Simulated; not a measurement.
# Charge states of V_O in SiO₂

An O vacancy (V_O) in SiO₂ (P3₁21), in a supercell of 72 atoms, by r²SCAN. Zero on the horizontal axis is the valence edge.

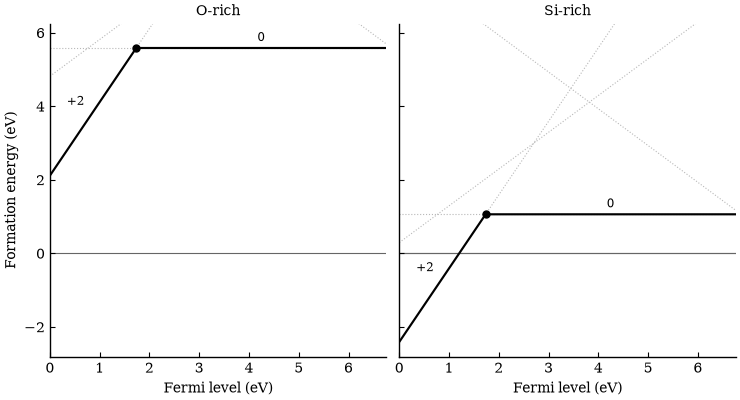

From the valence edge to the conduction edge the lowest charge state goes +2 → 0. The transition level is ε(+2/0) = 1.73 eV above the valence edge. +1 is never the lowest state: the defect goes from +2 straight to 0, which is called negative-U behaviour. ε(0/−1) lies less than 0.2 eV outside the gap, too little to rule it out inside. Going from O-rich to Si-rich conditions lowers all formation energies by 4.52 eV and leaves the transition levels where they are. Dotted lines continue the other charge states. Under Si-rich conditions the energy falls below zero for some positions of the Fermi level, where the crystal would take up the defect by itself. Each limit is set by that element alone; where another compound of these elements is stable, the true range is narrower. Charge states from +2 to −1 were run. The corrections for finite cell size reach 1.02 eV. The gap is 6.76 eV in r²SCAN, as a rule still less than the measured one.

Values given without a source come from calculations.

Wall times in the study that this comes from, which may hold more runs than are used here, all on 4 threads of Arm Neoverse V2, shared host:

| run | level | formula | atoms | charge | k-mesh | cutoff | runs | wall time |
| --- | --- | --- | --- | --- | --- | --- | --- | --- |
| relaxation of atoms | r2SCAN, spin-polarised | Si24O47 | 71 | -1 | 1×1×1 | 500 eV | 1 | 8.9 min |
| relaxation of atoms | r2SCAN | Si24O47 | 71 | 0 | 1×1×1 | 500 eV | 1 | 2 min |
| relaxation of atoms | r2SCAN, spin-polarised | Si24O47 | 71 | +1 | 1×1×1 | 500 eV | 1 | 5.4 min |
| relaxation of atoms | r2SCAN | Si24O47 | 71 | +2 | 1×1×1 | 500 eV | 1 | 4 min |
| relaxation of atoms | r2SCAN, spin-polarised | Si24O47 | 71 | +2 | 1×1×1 | 500 eV | 1 | 6.2 min |
| relaxation of atoms and bands | r2SCAN | SiO2 | 9 | 0 | 2×2×2 | 500 eV | 1 | 63 s |
| SCF and fields at the nuclei, from a saved state | r2SCAN, spin-polarised | Si24O47 | 71 | -1 | 2×2×2 | 500 eV | 1 | 3.6 min |
| SCF, from a saved state | r2SCAN | Si24O47 | 71 | 0 | 2×2×2 | 500 eV | 5 | 81 to 85 s each |
| SCF and fields at the nuclei, from a saved state | r2SCAN, spin-polarised | Si24O47 | 71 | +1 | 2×2×2 | 500 eV | 1 | 3.2 min |
| SCF, from a saved state | r2SCAN | Si24O47 | 71 | +2 | 2×2×2 | 500 eV | 1 | 86 s |
| SCF and fields at the nuclei, from a saved state | r2SCAN, spin-polarised | Si24O47 | 71 | +2 | 2×2×2 | 500 eV | 1 | 5.4 min |
| SCF and bands | r2SCAN | SiO2 | 9 | 0 | 4×4×4 | 500 eV | 1 | 61 s |
| place-levels (post-processing) | r2SCAN | Si24O47 | 71 | 0 | – | – | 1 | 0.48 s |

Each time is that of one step. Some steps read the files of earlier runs, which need not all be listed here.
